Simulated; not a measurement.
## TiHg: an electron-density study

Space group P4/mmm; the calculation finds a residual pressure of about −3 GPa at this fixed cell.

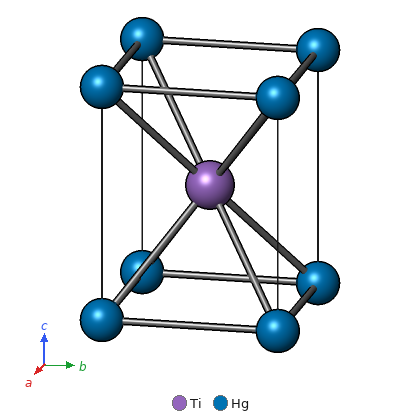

The conventional cell.

```
Ti Hg
1.0
     3.00900    0.00000    0.00000
     0.00000    3.00900    0.00000
     0.00000    0.00000    4.04100
Ti Hg
1 1
Direct
  0.50000 0.50000 0.50000
  0.00000 0.00000 0.00000
```

These are results of an electronic-structure code, DFT PBEsol, scalar-relativistic, plane waves, PAW, not measurements.

Core electrons are frozen (PAW), so the maps are meaningful between the atoms, not at the nuclei.

## 1. Bonding charge

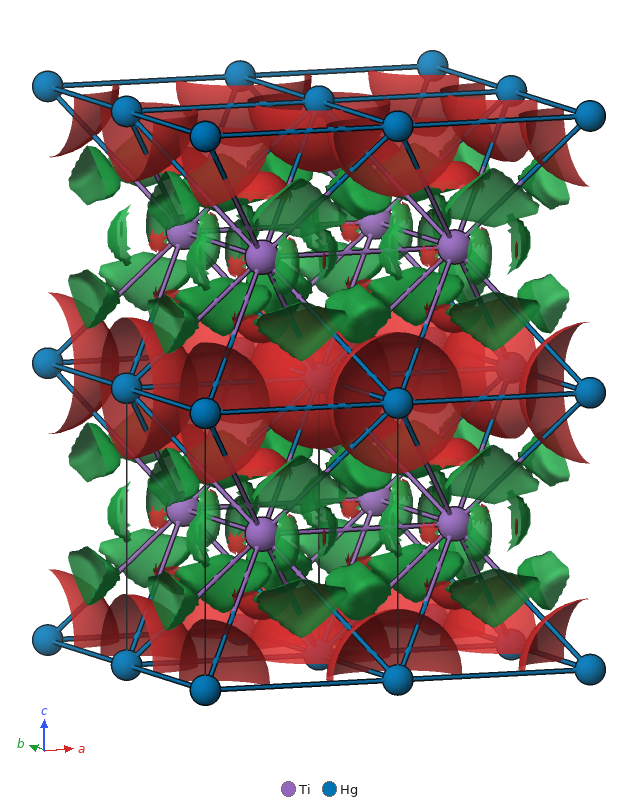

Density of the crystal less the sum of free-atom densities: green surfaces at +0.03 and red ones at −0.03 e/Å³, in the conventional cell, repeated, seen slightly off an axis (the regions close to the nuclei are left out). Cores are masked to 1.0 Å (Ti) and 0.9 Å (Hg).

Question: Describe the bonding charge.

Answer: Hg–Ti (2.93 Å): Δρ is +0.02 e/Å³ at the midpoint. Ti–Ti (3.01 Å): Δρ is +0.03 e/Å³ at the midpoint. Hg–Hg (3.01 Å): Δρ is +0.017 e/Å³ at the midpoint. Over the whole cell, outside the masked cores, the largest gain, 0.03 e/Å³, lies 1.7 Å from a mercury nucleus and 1.8 Å from a titanium one, and the largest loss lies at the edge of the masked core of Hg. The rearranged charge, half the integral of |Δρ|, is about 0.23 e an atom.

## 2. One group of states

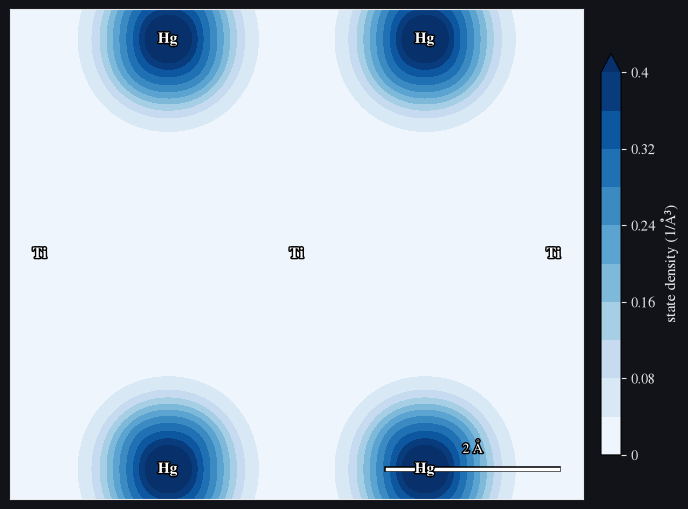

Density of the Kohn–Sham states from −9.4 to −6.2 eV about the Fermi level (the lower third of the occupied valence band), scaled to one electron a cell: a map on the (101) plane of the conventional cell.

Question: Describe these states.

Answer: Projected on a minimal set of atomic orbitals (Löwdin), they are Hg 5d (90 %). In space (atomic cells sized by Bader volumes) the density divides as Hg about 95 % and Ti little. It nearly vanishes midway along the shortest Ti–Ti contact.

## 3. Moving an atom

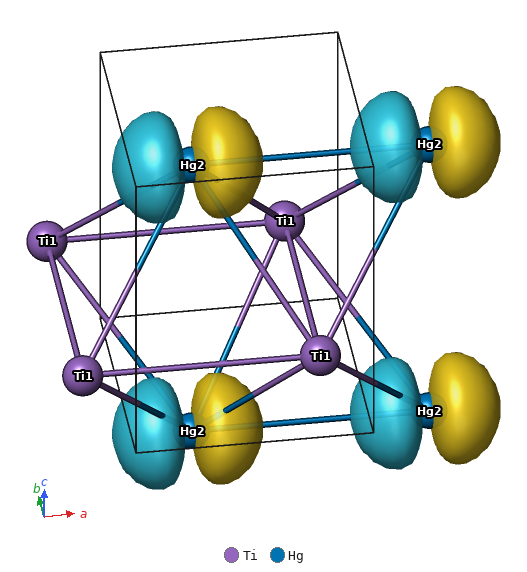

TiHg: one atom of the 2-atom cell (and its periodic copies) was moved a little. Density after less density before, yellow at +0.6 and cyan at −0.6 e/Å³, seen at an oblique angle; cell a = 3.01 Å, b = 3.01 Å, c = 4.04 Å, α = 90.00°, β = 90.00°, γ = 90.00°. The lobes lie largely inside the PAW sphere, where the density is a smoothed one.

Question: Which atom moved, and which way?

Answer: Hg2 moved towards the yellow lobe, to the right in the picture. In the run the shift was 0.10 Å along [1 0 0] in the axes of the cell drawn.

Question: What restoring force does the calculation give for this move?

Answer: The force on it changes by 0.29 eV/Å along the move, against it: a stiffness of about 2.9 eV/Å² for this sublattice shift.

## 4. Change of volume

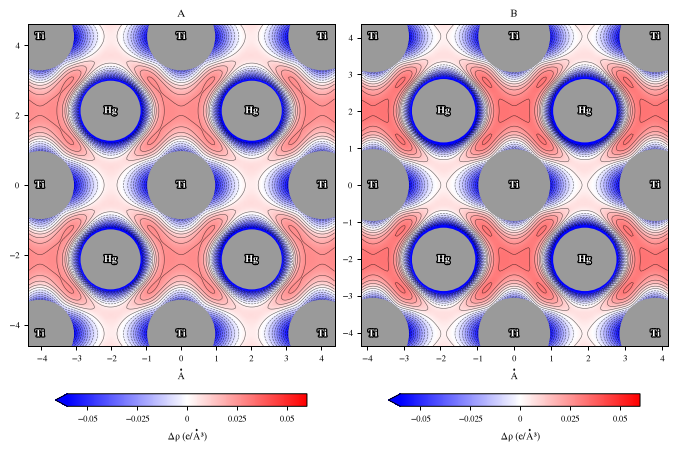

TiHg: deformation density on the (11̄0) plane of the conventional cell at two volumes, with the same fractional coordinates and one colour scale. Grey discs cover the cores.

Question: How do the two volumes compare, and how does the bonding charge respond?

Answer: A is the larger cell: B has 85 % of the volume of A.
- From A to B, Hg–Ti goes from 2.93 to 2.78 Å, and Δρ at its midpoint from +0.02 to +0.03 e/Å³.
- The pressure is −3 GPa in A and 24 GPa in B.
- The rearranged charge is 0.23 e an atom in A and 0.24 e in B.

## 5. Putting it together

The two pressures give a mean stiffness −ΔP/Δln V of about 165 GPa over this range, with the atoms held at their fractional positions.

Timing: 4 timed runs behind this (inputs of 2 atoms) took 11 to 47 s of wall time each, on one thread of Arm Neoverse N1. Launch command: `dft run input.yaml --threads 1 --pin off --max-ram 2560MiB --backend cpu --events-out ev --progress --plain --runs-dir out`. The hosts were shared with other jobs. The program was a development build.
